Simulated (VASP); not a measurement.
# ZrO2: O into a neighbouring O vacancy, part 7 of 7

Wanted: the minimum-energy path in ZrO2 for this move: O into a neighbouring O vacancy. The start is a computed cell from the Materials Project.

VASP 6.6.1; PBEsol; plane waves and PAW (Zr_sv, O).

So far. Step 3 (Relax the start): The run ended after 29 ionic steps, 3.542 eV below its first step, once the forces on the free atoms met EDIFFG = -0.05. Step 4 (Relax the end): The run ended after 28 ionic steps, 3.775 eV below its first step, once the forces on the free atoms met EDIFFG = -0.05.

## Step 5: Nudged elastic band (continued)

OUTCAR, selected parts (step 5):

```text
NELECT = 280

 ion  position               nearest neighbor table
   1  0.002  0.003  1.000-  23 2.12  24 2.16  20 2.17  17 2.17  21 2.22  26 2.23  30 2.36  27 2.36
                             2 3.49   7 3.53   4 3.53   8 3.57   5 3.57   6 3.58  10 3.58   9 3.58
   2  0.003  0.004  0.324-  22 2.07  18 2.09  15 2.09  21 2.11  24 2.15  31 2.42  28 2.43  25 2.74
                             1 3.49   4 3.50   7 3.50   8 3.55   5 3.55  11 3.59  11 3.59   3 3.62
   3  0.004  0.004  0.660-  26 2.13  29 2.13  32 2.13  19 2.17  16 2.17  22 2.27  23 2.59  25 2.60
                             8 3.56   5 3.56   9 3.57   6 3.57  12 3.58  12 3.58   6 3.60   9 3.60
   4  1.000  0.496  0.000-  23 2.13  29 2.15  24 2.16  20 2.19  14 2.20  18 2.24  33 2.32  27 2.35
                             2 3.50   1 3.53   7 3.56  12 3.56  10 3.57   5 3.59   6 3.59  11 3.60
   5  0.983  0.510  0.335-  25 1.95  34 2.10  27 2.10  28 2.11  21 2.15  18 2.15  19 2.16   8 3.39
                            11 3.45  12 3.54   2 3.55   3 3.56   6 3.57   1 3.57   4 3.59   2 3.62
   6  0.004  0.499  0.664-  35 2.15  13 2.17  20 2.17  26 2.21  29 2.21  19 2.25  28 2.26  22 2.27
                            11 3.54  10 3.54   9 3.55   3 3.57  12 3.57   5 3.57   1 3.58   4 3.59
   7  0.496  0.000  0.000-  23 2.13  32 2.15  24 2.16  17 2.19  14 2.20  15 2.24  33 2.32  30 2.36
                             2 3.50   1 3.53   4 3.56  12 3.56  10 3.57   9 3.59   8 3.59  10 3.60
   8  0.510  0.984  0.335-  25 1.95  34 2.10  30 2.10  31 2.11  21 2.15  15 2.15  16 2.16   5 3.39
                            11 3.45  12 3.54   2 3.55   3 3.56   9 3.57   1 3.57   7 3.59   2 3.62
   9  0.499  0.004  0.664-  35 2.15  13 2.17  17 2.17  26 2.20  32 2.21  16 2.25  31 2.26  22 2.27
                            11 3.54  10 3.54   6 3.55   3 3.57   8 3.57  12 3.57   1 3.58   7 3.59
  10  0.505  0.505  0.991-  30 2.09  27 2.09  33 2.14  17 2.20  20 2.20  14 2.21  35 2.22  12 3.50
                             9 3.54   6 3.54   7 3.57   4 3.57   1 3.58   1 3.58   4 3.60   7 3.60
  11  0.503  0.503  0.338-  28 2.07  31 2.07  34 2.08  33 2.10  13 2.25  18 2.25  15 2.25   5 3.45
                             8 3.45  12 3.53   9 3.54   6 3.54   2 3.59   2 3.59   4 3.60   7 3.60
  12  0.498  0.498  0.670-  13 2.11  14 2.12  16 2.17  19 2.17  35 2.23  34 2.27  29 2.32  32 2.32
                            10 3.50  11 3.53   8 3.54   5 3.54   7 3.56   4 3.56   6 3.57   9 3.57
  13  0.374  0.375  0.594-  12 2.11   6 2.17   9 2.17  11 2.25
[...]
34  0.625  0.626  0.411-  11 2.08   5 2.10   8 2.10  12 2.27
  35  0.636  0.637  0.738-   9 2.15   6 2.15  10 2.22  12 2.23

  tangential force (eV/A)        -0.753811
  left and right image   0.850670  0.851649 A

  tangential force (eV/A)        -0.752719
  left and right image   0.851747  0.852610 A

 E-fermi :   7.0890

 k-point     1 :       0.0000    0.0000    0.0000
  band No.  band energies     occupation
    ...
    136       6.2855      2.00000
    137       6.2914      2.00000
    138       6.4160      2.00000
    139       6.4249      2.00000
    140       6.7703      2.00000
    141      10.5112      0.00000
    142      10.6402      0.00000
    143      10.8039      0.00000
    144      10.8595      0.00000
    145      10.8992      0.00000
    ...

 POSITION                                       TOTAL-FORCE (eV/Angst)
 -----------------------------------------------------------------------------------
      7.61593      7.61295      0.07408         0.022770      0.022647      0.027667
      2.48720      2.48311      0.08747         0.018438      0.019813      0.081443
      5.12174      5.11716      0.00222        -0.089023     -0.088339      0.131443
      2.53145      5.08696      7.62477         0.000727     -0.026025      0.030990
      5.13558      7.53289      7.60675        -0.018922      0.012972     -0.009204
      7.55112      5.07554      2.60533         0.002149     -0.004554      0.017497
      0.02426      2.52869      2.55796        -0.025343      0.000931      0.028017
      7.53685      5.13097      7.60664         0.010267     -0.014916     -0.009581
      5.07907      7.54793      2.60537        -0.004644     -0.000449      0.018632
     10.02214     10.01787      5.24129         0.004005      0.008720      0.019795
      5.15176      5.14824      5.16768        -0.007939     -0.013484      0.051710
      7.61948      7.61533      5.08655         0.012725      0.011002      0.032035
      6.39391      6.39091      3.91954         0.041420      0.044054      0.043366
      8.82915      8.82346      3.92266        -0.036220     -0.036923      0.033608
      6.37105      3.79997      6.29450        -0.039660     -0.001982     -0.013630
      8.84027      6.35733      6.24117        -0.041857      0.079216      0.017045
     11.41087      8.80640      6.31779         0.043198     -0.051988     -0.007503
      3.80370      6.36619      6.29527        -0.004402     -0.039866     -0.013558
      6.36060      8.83541      6.24080         0.078880     -0.041746      0.016077
      8.81179     11.40867      6.31742        -0.050099      0.044205     -0.008029
      6.34854      6.34388      9.00688         0.005128      0.005375      0.026523
      8.81074      8.80413      9.20712        -0.079046     -0.081357     -0.093058
     11.48520     11.48307      8.90938         0.132046      0.131228     -0.013829
      1.26199      1.25911      1.41144         0.024912      0.024991      0.053140
[...]
-----------------------------------------------------------------------------------
    total drift:                                0.002306      0.015500      0.004634

  FREE ENERGIE OF THE ION-ELECTRON SYSTEM (eV)
  ---------------------------------------------------
  free  energy   TOTEN  =      -368.9993867153 eV

  energy  without entropy=     -368.9993867153  energy(sigma->0) =     -368.99938672

  tangential force (eV/A)        -0.743004
  left and right image   0.877506  0.877143 A

[... 6 parts as in an earlier step ...]

[... 7 further parts left out ...]
```

Images along the path:

```csv
image,path (A),energy (eV),"O25: x, y, z (Å)"
0,0.000,0.0000,"3.859, 3.859, 1.487"
1,0.878,0.3309,"3.840, 3.836, 1.912"
2,1.755,0.7615,"3.802, 3.800, 2.529"
3,2.632,0.3299,"3.764, 3.763, 3.147"
4,3.509,-0.0001,"3.745, 3.741, 3.571"
```

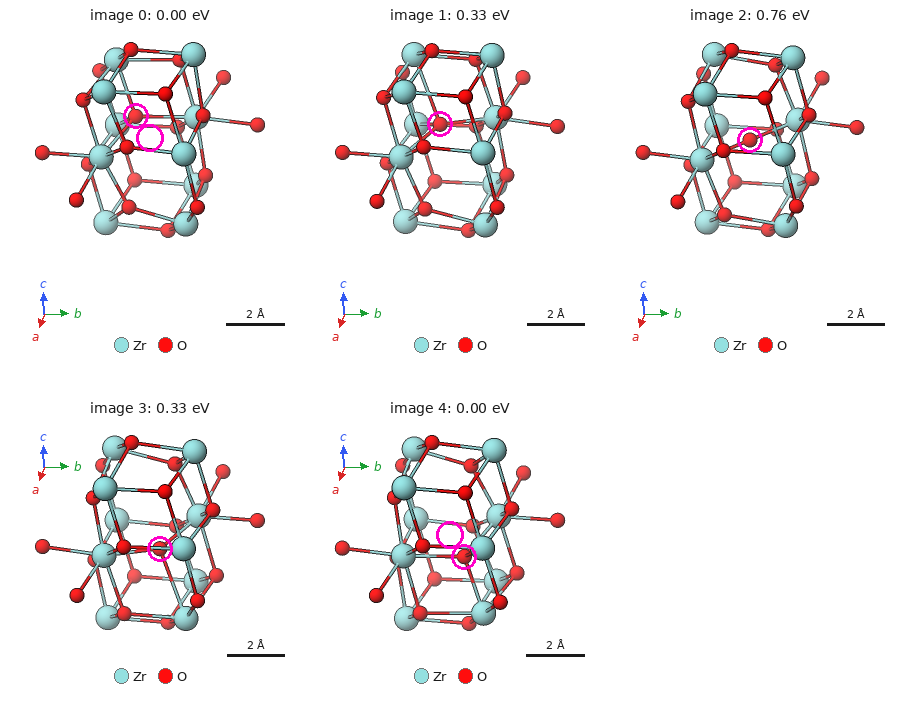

Images along the path; O25 is ringed. A ring with no atom in it marks the empty centre.

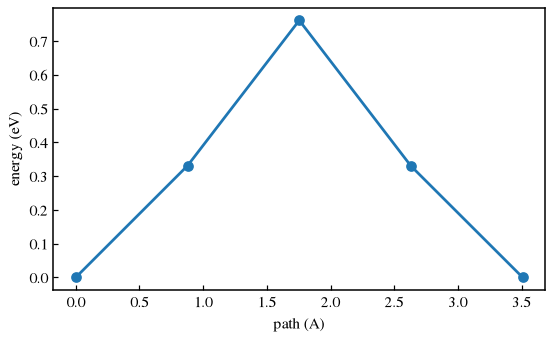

Energy along the path.

This step gave:

| Property | Result |
| --- | --- |
| electronic cycles | 204 |
| path length | 3.509 Å |
| barrier | 0.7615 eV |
| barrier in the reverse direction | 0.7616 eV |
| barrier from a spline through the images | 0.7614 eV |
| reaction energy | -1.47e-4 eV |

What the program prints for this run, and its count of cycles, belong to image 1; the force that counts for the threshold is the band's, across the path.

## Step 6: Outcome

| Quantity | Value |
| --- | --- |
| hop | O into a neighbouring O vacancy |
| barrier | 0.761 eV |
| barrier in the reverse direction | 0.762 eV |
| barrier from a spline through the images | 0.761 eV |
| reaction energy | -1.5e-4 eV |
| path length | 3.51 Å |

What this shows: The barrier is 0.76 eV forwards and 0.76 eV backwards. With an attempt frequency of 10¹³ per second, taken as a typical value, this barrier gives about 10^0 hops a second at 300 K. Both ends are alike and an image sits at the midpoint, which is the saddle if the path is symmetric. The band met its force threshold after 21 steps. Cell and mesh are small and were not tested. The band started on a straight line, so other routes may lie lower.

Measured cost of this study's runs, whether or not they are used above (VASP, PBEsol), all on 6 MPI ranks of Intel Xeon Platinum 8259CL at 2.50GHz (Skylake/Cascade Lake), shared host:

| run | formula | atoms | charge | k-mesh | cutoff | runs | wall time |
| --- | --- | --- | --- | --- | --- | --- | --- |
| cell relaxation | ZrO2 | 3 | 0 | 6×6×6 | 520 eV | 1 | 21 s |
| relaxation of atoms | Zr12O23 | 35 | +2 | 2×2×2 | 400 eV | 2 | 37 to 43 min each |
| nudged elastic band | Zr12O23 | 35 | +2 | 2×2×2 | 400 eV | 1 | 49 min |

[Lines on the potential files, build, host, timing and source positions are cut from VASP's logs without a mark.]

[Logs are printed without paths, hosts, clocks, repeated set-up lines and the standing remarks that a program may print on its own settings, such as how far it seeks lower states.]

[Hosts, paths, dates, database ids (printed as entryN), source tags and the programs' standing remarks are cut or masked in the printed files.]

[Runs that stopped without an error message from VASP are left out.]
